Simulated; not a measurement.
**SiC: a changed input and its effect**

System: SiC (4 atoms in the cell).
Method of run 1: DFT, PBEsol, plane waves, PAW, no spin polarisation.

The structure derives from an entry of the Crystallography Open Database. Text and figures count atoms from 1; the logs count them from 0 in places.

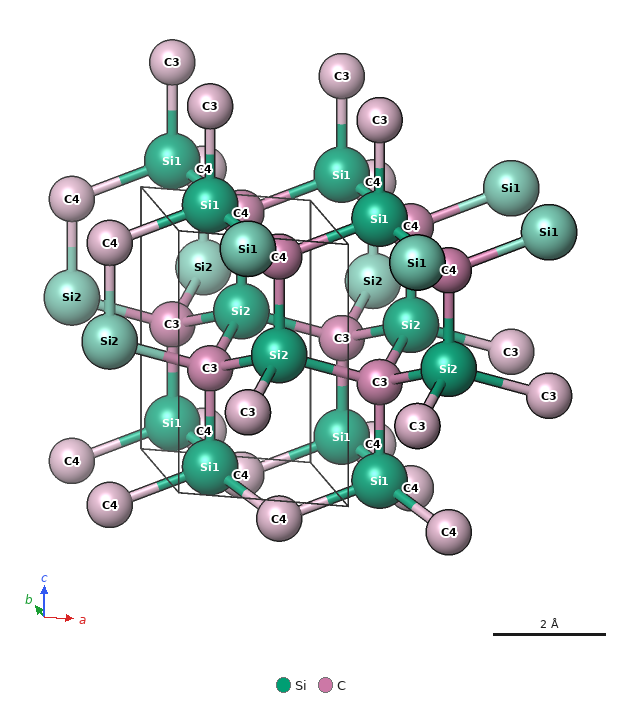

Figure 1. The structure as given in the input (ball-and-stick view of the cell of the calculation, repeated 2 × 2 × 1, seen slightly off an axis; neighbours outside the cell are drawn fainter; atoms are numbered from 1 in the order of the input). An atom can appear more than once, as a periodic image.

## Input, run 1
```yaml
crystal:
  lattice:
    - [3.1830984305, 0.0, 0.0]
    - [-1.5915492152, 2.7566441035, 0.0]
    - [0.0, 0.0, 4.843516787]
  atoms:
    - { symbol: Si, position: [0.3333333333, 0.6666666667, 0.0046028817] }
    - { symbol: Si, position: [0.6666666667, 0.3333333333, 0.5046028817] }
    - { symbol: C, position: [0.3333333333, 0.6666666667, 0.3803971183] }
    - { symbol: C, position: [0.6666666667, 0.3333333333, 0.8803971183] }
kpoints:
  mp_grid: { grid: [9, 9, 6] }
hamiltonian:
  xc: pbesol
scf:
  occupations: { method: gaussian, width: 0.02 }
output:
  forces: true
  eigenvalues: true
  stress: true
relax:
  adjacent_minimum: "off"
  f_tol: 0.01
  max_steps: 50
  cell: { fix: [a, b, gamma], stress_tol: 0.1 }
```

Command:
```bash
dft run input.yaml --threads 2 --pin off --max-ram 5120MiB --backend cpu --events-out ev --progress --plain --runs-dir out
```

Hardware: 2 threads of Arm Neoverse V2, 24 GiB of memory available, shared host.

## Output, shortened to warnings, some set-up lines, iterations and results (run 1)
```
Basis set: ecut = 420 eV, 845 PW (Γ), exchange–correlation on 48×48×72 points (8 copies of the dense FFT grid, shifted against one another)
Symmetry: 12 space group operations
k-points: 48 of 486 (time reversal used)
Initial density: superposition of atomic densities (neutral atoms: chi_scale 0, normalization atom), corrected by the library's trained network
[...]
SCF iter   1: F=—  HF=-1737.119289 eV  |F-HF|=—  |Δ(HF+E_count)|=         —  Δρ=7.82e-3  dr2=3.22e-2  ethr=1.77e-3  ⟨swp⟩=5.9  Hψ=3992  notcnv=0
SCF iter   2: F=—  HF=-1737.110634 eV  |F-HF|=—  |Δ(HF+E_count)|=   8.65e-3  Δρ=2.29e-3  dr2=1.90e-3  ethr=2.02e-4  ⟨swp⟩=2.6  Hψ=1475  notcnv=0
SCF iter   3: F=—  HF=-1737.110131 eV  |F-HF|=—  |Δ(HF+E_count)|=   5.04e-4  Δρ=6.97e-4  dr2=1.61e-4  ethr=1.19e-5  ⟨swp⟩=2.0  Hψ=1016  notcnv=0
SCF iter   4: F=—  HF=-1737.110140 eV  |F-HF|=—  |Δ(HF+E_count)|=   9.67e-6  Δρ=1.05e-4  dr2=2.33e-6  ethr=1.01e-6  ⟨swp⟩=2.0  Hψ=960  notcnv=0
SCF iter   5: F=—  HF=-1737.110109 eV  |F-HF|=—  |Δ(HF+E_count)|=   3.12e-5  Δρ=1.08e-5  dr2=4.66e-8  ethr=1.45e-8  ⟨swp⟩=2.7  Hψ=1004  notcnv=0
[... 42 lines ...]
SCF iter   2: F=—  HF=-1737.229743 eV  |F-HF|=—  |Δ(HF+E_count)|=   5.29e-6  Δρ=7.65e-6  dr2=1.10e-8  ethr=5.12e-10  ⟨swp⟩=2.0  Hψ=934  notcnv=0
SCF iter   3: F=—  HF=-1737.229743 eV  |F-HF|=—  |Δ(HF+E_count)|=  5.34e-10  Δρ=1.36e-6  dr2=3.53e-10  ethr=6.88e-11  ⟨swp⟩=2.0  Hψ=957  notcnv=0
SCF iter   4: F=-1737.229743 eV  HF=-1737.229743 eV  |F-HF|=2.50e-12  |Δ(HF+E_count)|=  1.27e-10  Δρ=2.32e-7  dr2=1.42e-11  ethr=1.00e-12  ⟨swp⟩=4.2  Hψ=1988  notcnv=0
SCF 8 converged in 4 iterations: F = -1737.229743 eV  dr2 = 1.42e-11
relax step   8: F+E_penalty+E_count = -1737.22974327 eV  Δ(F+E_penalty+E_count) = -2.838e-5 eV  max|allowed force component| = 7.063e-5 eV/Å  Δτ_max = 0.0000 Å  P = -12.079 …
basis re-selected at this cell: Δ(F+E_penalty+E_count) = -2.838e-5 eV, ΔP = -0.000 GPa vs the last step (what re-selecting the basis moved, of the pressure what is left beyond the Pulay correction that the steps carried, after the strain that the cell walked since its last selection, with what the …
SCF converged after 4 iterations
Free energy (F): -1737.229743 eV
Harris-Foulkes:  -1737.229743 eV  (|F-HF|=2.50e-12)
Internal energy: -1737.229743 eV  (E = F + TS)
E sigma→0 (E₀):  -1737.229743 eV
Fermi energy:    10.020863 eV
--- Per-component energies (eV) ---
  E_band       = 46.844390
  E_kinetic    = 264.307751
  E_local      = -217.363881  (includes V_loc(G=0)·N_el)
  E_nonlocal   = 102.379164
  E_hartree    = 65.539818
  E_xc         = -207.116438
  E_vxc        = -215.576560  (∫ρ·V_xc dr)
  E_paw        = -1188.082933  (= ΣΔE_a)
  E_vpaw       = -17.981715  (= ΣTr[D̂ρ^β])
  E_aug_tail   = 0.000028  (compensation charges beyond the density's cutoff)
  E_ewald      = -556.998575
  E_core_change = 0.105322  (= ΣΔE_core)
  E_smearing   = -0.000000  (= −TS)
  E_closure    = 0.000000  (closes the sum)
  Σ components = -1737.229743   (vs F -1737.229743, Δ=0.00e0)
--- Forces (eV/Å), atoms counted from 1 ---
  atom   1  Si     0.00000000    -0.00000000    -0.00007030
  atom   2  Si    -0.00000000     0.00000000    -0.00007030
  atom   3  C      0.00000000     0.00000000     0.00007096
  atom   4  C     -0.00000000    -0.00000000     0.00007096
  max |Σ_I F_I| component: 1.31e-6 eV/Å
--- Stress (GPa, compression-positive) ---
      -18.120914      -0.000000      -0.000000
       -0.000000     -18.120914      -0.000000
       -0.000000      -0.000000       0.005674
  P = ⅓ Tr σ = -12.0787 GPa (-120.787 kbar)
--- Relaxed structure (6 steps of the walk, 6 accepted, 2 SCFs on fresh bases) ---
  F+E_penalty+E_count = -1737.22974327 eV   max|allowed force component| = 7.063e-5 eV/Å   (the final SCF, on the basis selected at the relaxed cell)
  cell:  # Å, volume = 43.9915 Å³
    - [3.1830984304657197, -2.8867592184972913e-11, -2.0665812664237626e-18]
    - [-1.5915492152078599, 2.7566441035441214, 1.03329063319565e-18]
    - [-3.1445842075825218e-18, -5.109388637306632e-34, 5.0134601661860465]
  atoms:
    - { symbol: Si, position: [0.3333333333333333, 0.6666666666666667, 0.002577167533423514] }
[...]
```

For run 2 the input was changed thus:
```diff
+basis:
+  ecutwfc: 500
-  xc: pbesol
+  xc: r2scan
```

Predict how the results change.

The total energies belong to different methods, so their difference says nothing on which is more stable or more accurate. The gap on the mesh goes from 2.18 to 2.74 eV. The pressure goes from −12.08 to −12.68 GPa. The functional changes from PBEsol to r2SCAN. The SCF takes 28 iterations over all geometry steps against 36. On the same kind of shared host run 2 took about 1.7 times as long.

## Output, shortened to warnings, some set-up lines, iterations and results (run 2)
```
Basis set: ecut = 500 eV, 1091 PW (Γ), exchange–correlation on 96×96×144 points (64 copies of the dense FFT grid, shifted against one another)
Symmetry: 12 space group operations
k-points: 48 of 486 (time reversal used)
Initial density: superposition of atomic densities (neutral atoms: chi_scale 0, normalization atom), corrected by the library's trained network
[...]
SCF iter   1: F=—  HF=-1782.256999 eV  |F-HF|=—  |Δ(HF+E_count)|=         —  Δρ=6.03e-3  dr2=1.09e-2  dr2_τ=3.70e-1  ethr=1.77e-3  ⟨swp⟩=6.0  Hψ=4068  notcnv=0
SCF iter   2: F=—  HF=-1782.341961 eV  |F-HF|=—  |Δ(HF+E_count)|=   8.50e-2  Δρ=4.06e-3  dr2=3.77e-3  dr2_τ=7.34e-5  ethr=6.83e-5  ⟨swp⟩=3.0  Hψ=1683  notcnv=0
SCF iter   3: F=—  HF=-1782.341958 eV  |F-HF|=—  |Δ(HF+E_count)|=   2.84e-6  Δρ=7.69e-4  dr2=1.75e-4  dr2_τ=1.48e-5  ethr=2.36e-5  ⟨swp⟩=2.9  Hψ=1139  notcnv=0
SCF iter   4: F=—  HF=-1782.342016 eV  |F-HF|=—  |Δ(HF+E_count)|=   5.79e-5  Δρ=8.11e-5  dr2=1.05e-6  dr2_τ=1.60e-7  ethr=1.09e-6  ⟨swp⟩=2.5  Hψ=910  notcnv=0
SCF iter   5: F=—  HF=-1782.342019 eV  |F-HF|=—  |Δ(HF+E_count)|=   2.99e-6  Δρ=3.62e-5  dr2=4.85e-7  dr2_τ=1.19e-8  ethr=6.56e-9  ⟨swp⟩=2.0  Hψ=924  notcnv=0
[... 30 lines ...]
SCF iter   2: F=—  HF=-1782.466921 eV  |F-HF|=—  |Δ(HF+E_count)|=   2.28e-6  Δρ=1.71e-5  dr2=1.69e-8  dr2_τ=1.12e-8  ethr=4.45e-10  ⟨swp⟩=2.0  Hψ=951  notcnv=0
SCF iter   3: F=—  HF=-1782.466921 eV  |F-HF|=—  |Δ(HF+E_count)|=   1.12e-7  Δρ=3.09e-6  dr2=3.41e-9  dr2_τ=3.37e-10  ethr=1.06e-10  ⟨swp⟩=2.0  Hψ=960  notcnv=0
SCF iter   4: F=-1782.466921 eV  HF=-1782.466921 eV  |F-HF|=1.14e-10  |Δ(HF+E_count)|=  7.63e-10  Δρ=6.37e-7  dr2=8.65e-11  dr2_τ=5.73e-12  ethr=1.00e-12  ⟨swp⟩=3.2  Hψ=2467  …
SCF 6 converged in 4 iterations: F = -1782.466921 eV  dr2 = 8.65e-11
relax step   6: F+E_penalty+E_count = -1782.46692120 eV  Δ(F+E_penalty+E_count) = -1.573e-4 eV  max|allowed force component| = 1.358e-4 eV/Å  Δτ_max = 0.0000 Å  P = -12.676 …
basis re-selected at this cell: Δ(F+E_penalty+E_count) = -1.573e-4 eV, ΔP = -0.003 GPa vs the last step (what re-selecting the basis moved, of the pressure what is left beyond the Pulay correction that the steps carried, after the strain that the cell walked since its last selection, with what the …
SCF converged after 4 iterations
Free energy (F): -1782.466921 eV
Harris-Foulkes:  -1782.466921 eV  (|F-HF|=1.14e-10)
Internal energy: -1782.466921 eV  (E = F + TS)
E sigma→0 (E₀):  -1782.466921 eV
Fermi energy:    10.213105 eV
--- Per-component energies (eV) ---
  E_band       = 41.501099
  E_kinetic    = 265.484051
  E_local      = -217.063128  (includes V_loc(G=0)·N_el)
  E_nonlocal   = 99.083274
  E_hartree    = 67.386622
  E_xc         = -200.445595
  E_vxc        = -234.178984  (∫ρ·V_xc dr)
  E_paw        = -1239.985858  (= ΣΔE_a)
  E_vpaw       = -17.635153  (= ΣTr[D̂ρ^β])
  E_aug_tail   = 0.000016  (compensation charges beyond the density's cutoff)
  E_vtau       = 11.037730  (kinetic-family band-sum trace: ∫τ·v_τ [+ j·A + Jᵃ·Aᵃ] dr)
  E_ewald      = -556.723889
  E_core_change = -0.202413  (= ΣΔE_core)
  E_smearing   = -0.000000  (= −TS)
  E_closure    = 0.000000  (closes the sum)
  Σ components = -1782.466921   (vs F -1782.466921, Δ=0.00e0)
--- Forces (eV/Å), atoms counted from 1 ---
  atom   1  Si    -0.00000000     0.00000000     0.00013571
  atom   2  Si     0.00000000     0.00000000     0.00013571
  atom   3  C     -0.00000000     0.00000000    -0.00013598
  atom   4  C      0.00000000    -0.00000000    -0.00013598
  max |Σ_I F_I| component: 5.40e-7 eV/Å
--- Stress (GPa, compression-positive) ---
      -19.013040       0.000000       0.000000
        0.000000     -19.013040       0.000000
        0.000000       0.000000      -0.001361
  P = ⅓ Tr σ = -12.6758 GPa (-126.758 kbar)
--- Relaxed structure (5 steps of the walk, 5 accepted, 1 SCFs on fresh bases) ---
  F+E_penalty+E_count = -1782.46692120 eV   max|allowed force component| = 1.358e-4 eV/Å   (the final SCF, on the basis selected at the relaxed cell)
  cell:  # Å, volume = 44.0559 Å³
[...]
```

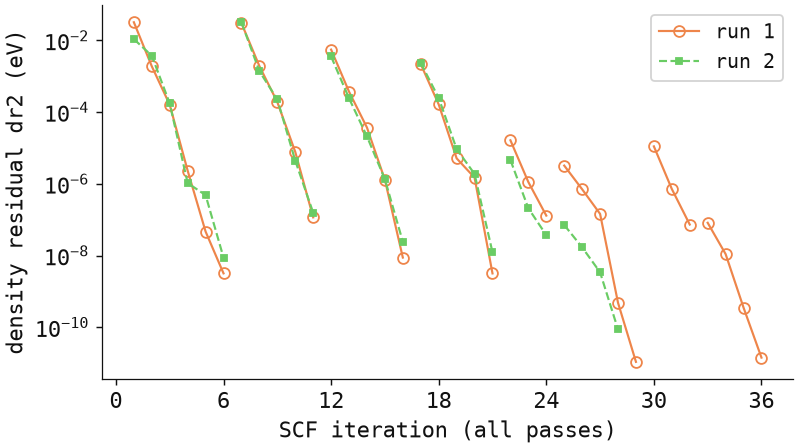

Figure 2. Convergence of the two runs: density residual dr2 against the SCF iteration. A break in a curve parts two SCF passes. Run 1 takes 36 iterations in all, and run 2 takes 28.

## The two runs side by side

| quantity | run 1 | run 2 |
| --- | --- | --- |
| outcome | converged | converged |
| free energy per atom (eV) | −434.3074 | −445.6167 |
| gap on the mesh (eV) | 2.18 | 2.74 |
| pressure (GPa) | −12.08 | −12.68 |
| volume per atom (Å³) | 11.00 | 11.01 |
| largest force (eV/Å) | 0.000 | 0.000 |
| SCF iterations | 36 | 28 |
| irreducible k-points | 48 | 48 |
| wall time (shared host) | 10 s | 17 s |
